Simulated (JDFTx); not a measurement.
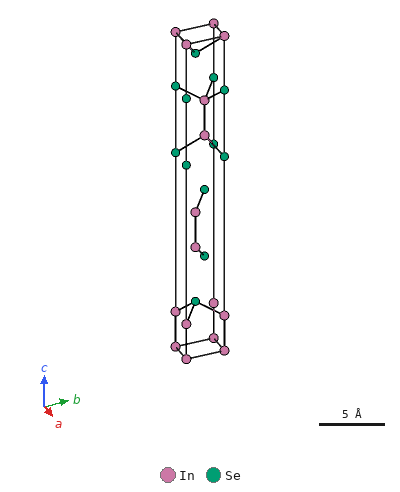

Figure 1. The structure as given in the input (ball-and-stick view of the cell 3 times as large as that of the calculation, set on its symmetry axes, seen slightly off an axis). An atom can appear more than once, as a periodic image. Near neighbours in the periodic cell (some may lie outside the picture): In has 1 In at 2.82 Å and 3 Se at 2.63 to 2.64 Å; Se has 3 In at 2.63 to 2.64 Å.

# Band-structure run, with input and output: InSe

- system: InSe (R3m, 4 atoms in the cell)
- method: Kohn-Sham DFT of a periodic cell, PBE, PseudoDojo-SR-PBE-0.5-standard, no spin polarisation (JDFTx 1.7.0 (patched build))

The structure derives from an entry of the Crystallography Open Database.

### Input
```
lattice \
    3.7794522493    -3.7794522493     0.0000000000 \
    2.1820677735     2.1820677735    -4.3641355471 \
   15.9492884918    15.9492884918    15.9492884918
coords-type Lattice
ion In     0.8886000000     0.8886000000     0.8886000000 1
ion In     0.0000000000     0.0000000000     0.0000000000 1
ion Se     0.1719000000     0.1719000000     0.1719000000 1
ion Se     0.3835000000     0.3835000000     0.3835000000 1

ion-species pseudo/In.upf
ion-species pseudo/Se.upf
elec-cutoff 43 344
elec-ex-corr gga-PBE
elec-smearing Fermi 0.0018374661
elec-n-bands 38
electronic-minimize nIterations 30 energyDiffThreshold 1e-06
davidson-band-ratio 1.3
forces-output-coords Cartesian
include path.kpoints
symmetries none
fix-electron-density run.$VAR

dump-name bands.$VAR
dump End Ecomponents EigStats BandEigs Kpoints Forces
```

### File path.kpoints
```
kpoint +0.0000000000 +0.0000000000 +0.0000000000 0.020000000000
kpoint +0.0714285714 +0.0000000000 +0.0000000000 0.020000000000
kpoint +0.1428571429 +0.0000000000 +0.0000000000 0.020000000000
kpoint +0.2142857143 +0.0000000000 +0.0000000000 0.020000000000
kpoint +0.2857142857 +0.0000000000 +0.0000000000 0.020000000000
kpoint +0.3571428571 +0.0000000000 +0.0000000000 0.020000000000
kpoint +0.4285714286 +0.0000000000 +0.0000000000 0.020000000000
kpoint +0.5000000000 +0.0000000000 +0.0000000000 0.020000000000
kpoint +0.5000000000 +0.0447862931 -0.0447862931 0.020000000000
kpoint +0.5000000000 +0.0895725862 -0.0895725862 0.020000000000
kpoint +0.5000000000 +0.1343588793 -0.1343588793 0.020000000000
kpoint +0.5000000000 +0.1791451724 -0.1791451724 0.020000000000
kpoint +0.8208548276 +0.5000000000 +0.1791451724 0.020000000000
kpoint +0.7807479741 +0.5000000000 +0.2192520259 0.020000000000
kpoint +0.7406411207 +0.5000000000 +0.2593588793 0.020000000000
kpoint +0.7005342672 +0.5000000000 +0.2994657328 0.020000000000
kpoint +0.6604274138 +0.5000000000 +0.3395725862 0.020000000000
kpoint +0.6203205603 +0.5000000000 +0.3796794397 0.020000000000
kpoint +0.5802137069 +0.5000000000 +0.4197862931 0.020000000000
kpoint +0.5401068534 +0.5000000000 +0.4598931466 0.020000000000
kpoint +0.5000000000 +0.5000000000 +0.5000000000 0.020000000000
kpoint +0.2500000000 +0.2500000000 +0.2500000000 0.020000000000
kpoint +0.0000000000 +0.0000000000 +0.0000000000 0.020000000000
kpoint +0.0339572586 +0.0000000000 -0.0339572586 0.020000000000
kpoint +0.0679145172 +0.0000000000 -0.0679145172 0.020000000000
kpoint +0.1018717759 +0.0000000000 -0.1018717759 0.020000000000
kpoint +0.1358290345 +0.0000000000 -0.1358290345 0.020000000000
kpoint +0.1697862931 +0.0000000000 -0.1697862931 0.020000000000
kpoint +0.2037435517 +0.0000000000 -0.2037435517 0.020000000000
kpoint +0.2377008104 +0.0000000000 -0.2377008104 0.020000000000
kpoint +0.2716580690 +0.0000000000 -0.2716580690 0.020000000000
kpoint +0.3056153276 +0.0000000000 -0.3056153276 0.020000000000
kpoint +0.3395725862 +0.0000000000 -0.3395725862 0.020000000000
kpoint +0.6604274138 +0.3395725862 +0.0000000000 0.020000000000
kpoint +0.6203205603 +0.3796794397 +0.0000000000 0.020000000000
kpoint +0.5802137069 +0.4197862931 +0.0000000000 0.020000000000
kpoint +0.5401068534 +0.4598931466 +0.0000000000 0.020000000000
kpoint +0.5000000000 +0.5000000000 +0.0000000000 0.020000000000
kpoint +0.6604274138 +0.6604274138 +0.1791451724 0.020000000000
kpoint +0.6403739871 +0.6403739871 +0.2192520259 0.020000000000
kpoint +0.6203205603 +0.6203205603 +0.2593588793 0.020000000000
kpoint +0.6002671336 +0.6002671336 +0.2994657328 0.020000000000
kpoint +0.5802137069 +0.5802137069 +0.3395725862 0.020000000000
kpoint +0.5601602802 +0.5601602802 +0.3796794397 0.020000000000
kpoint +0.5401068534 +0.5401068534 +0.4197862931 0.020000000000
kpoint +0.5200534267 +0.5200534267 +0.4598931466 0.020000000000
kpoint +0.5000000000 +0.5000000000 +0.5000000000 0.020000000000
kpoint +0.5000000000 +0.0000000000 +0.0000000000 0.020000000000
kpoint +0.6604274138 +0.1697862931 +0.1697862931 0.020000000000
kpoint +0.8208548276 +0.3395725862 +0.3395725862 0.020000000000
```

Run on 1 thread of Intel Xeon (Granite Rapids), 16 GiB of memory available, shared host.

Launch command:
```bash
jdftx -c 1 -i bands.in -o bands.out
```

### Output
```
*************** JDFTx 1.7.0 (patched build) ***************

Input parsed successfully to the following command list (including defaults):
[... the input with its defaults ...]

---------- Initializing the Grid ----------
R =
[      3.77945     -3.77945            0  ]
[      2.18207      2.18207     -4.36414  ]
[      15.9493      15.9493      15.9493  ]
unit cell volume = 789.205
G =
[    0.83123   0.479911   0.131316  ]
[   -0.83123   0.479911   0.131316  ]
[ -5.63529e-18  -0.959821   0.131316  ]
Minimum fftbox size, Smin = [  140  140  140  ]
Chosen fftbox size, S = [  140  140  140  ]

---------- Initializing tighter grid for wavefunction operations ----------
R =
[      3.77945     -3.77945            0  ]
[      2.18207      2.18207     -4.36414  ]
[      15.9493      15.9493      15.9493  ]
unit cell volume = 789.205
G =
[    0.83123   0.479911   0.131316  ]
[   -0.83123   0.479911   0.131316  ]
[ -5.63529e-18  -0.959821   0.131316  ]
Minimum fftbox size, Smin = [  100  100  100  ]
Chosen fftbox size, S = [  100  100  100  ]

---------- Exchange Correlation functional ----------
Initalized PBE GGA exchange.
Initalized PBE GGA correlation.

---------- Setting up pseudopotentials ----------
Width of ionic core gaussian charges (only for fluid interactions / plotting) set to 0

Reading pseudopotential file 'pseudo/In.upf':
  'In' pseudopotential, 'PBE' functional
  Generated using ONCVPSP code by D. R. Hamann
  13 valence electrons, 3 orbitals, 6 projectors, 1001 radial grid points, with lMax = 2
    4D    l: 2   occupation: 10.0   eigenvalue: -0.684392
    5S    l: 0   occupation:  2.0   eigenvalue: -0.301765
    5P    l: 1   occupation:  1.0   eigenvalue: -0.092561
  Core radius for overlap checks: 2.17 bohrs.

Reading pseudopotential file 'pseudo/Se.upf':
  'Se' pseudopotential, 'PBE' functional
  Generated using ONCVPSP code by D. R. Hamann
  16 valence electrons, 3 orbitals, 6 projectors, 1001 radial grid points, with lMax = 2
    3D    l: 2   occupation: 10.0   eigenvalue: -1.952304
    4S    l: 0   occupation:  2.0   eigenvalue: -0.635300
    4P    l: 1   occupation:  4.0   eigenvalue: -0.239292
  Core radius for overlap checks: 1.83 bohrs.

Initialized 2 species with 4 total atoms.

Folded 50 k-points by 1x1x1 to 50 k-points.

---------- Setting up k-points, bands, fillings ----------
No reducable k-points.
Computing the number of bands and number of electrons
Calculating initial fillings.
nElectrons:  58.000000   nBands: 38   nStates: 50

----- Setting up reduced wavefunction bases (one per k-point) -----
average nbasis = 10629.880 , ideal nbasis = 10628.852

---------- Setting up ewald sum ----------
Optimum gaussian width for ewald sums = 3.279123 bohr.
Real space sum over 2197 unit cells with max indices [  6  6  6  ]
Reciprocal space sum over 6859 terms with max indices [  9  9  9  ]

---------- Allocating electronic variables ----------
Reading n from file 'run.n' ... done
Initializing wave functions:  linear combination of atomic orbitals
Note: number of bands (38) exceeds available atomic orbitals (36)

----------- Band structure minimization -------------
Minimization will be done independently for each quantum number.

---- Minimization of quantum number:     0  [ +0.0000000 +0.0000000 +0.0000000 ]  0.040000000 ----
BandDavidson: Iter:   0  Eband: -0.442914423915200
BandDavidson: Iter:   1  Eband: -0.470522354548076  dEband: -2.760793e-02
BandDavidson: Iter:   2  Eband: -0.476504106949028  dEband: -5.981752e-03
BandDavidson: Iter:   3  Eband: -0.478779856558734  dEband: -2.275750e-03
[... 850 lines of inner loops ...]
BandDavidson: Iter:  12  Eband: -0.489508742136855  dEband: -1.316704e-06
BandDavidson: Iter:  13  Eband: -0.489509601910122  dEband: -8.597733e-07
BandDavidson: Converged (dEband<1.000000e-06)
	FillingsUpdate:  mu: +0.290467867  nElectrons: 58.000000
WARNING: these k-points are no uniform mesh, so that mu and the fillings of partly filled bands are only those of these points: take mu from the calculation that made the density or potential.

Dumping 'bands.eigStats' ...
	eMin: -1.461607 at state 22 ( [ +0.000000 +0.000000 +0.000000 ] spin 0 )
	HOMO: +0.282111 at state 20 ( [ +0.500000 +0.500000 +0.500000 ] spin 0 )
	mu  : +0.290468
	LUMO: +0.297832 at state 46 ( [ +0.500000 +0.500000 +0.500000 ] spin 0 )
	eMax: +0.604567 at state 46 ( [ +0.500000 +0.500000 +0.500000 ] spin 0 )
	HOMO-LUMO gap: +0.015722
	Optical gap  : +0.015722 at state 46 ( [ +0.500000 +0.500000 +0.500000 ] spin 0 )
Done!
```

### Summary

```json
{"quantity": "outcome", "value": "converged"}
{"quantity": "space group (tolerance 0.01 Å)", "value": "R3m (160)"}
{"quantity": "electrons treated", "value": "58"}
{"quantity": "gap on the band path", "value": "0.43 eV"}
{"quantity": "wall time", "value": "6.7 min"}
{"quantity": "peak memory", "value": "0.79 GiB"}
```

### Remarks

Points of doubt noted for this run: coarse mesh. The k-point mesh is coarse for a cell of this size, so the results may not be converged.
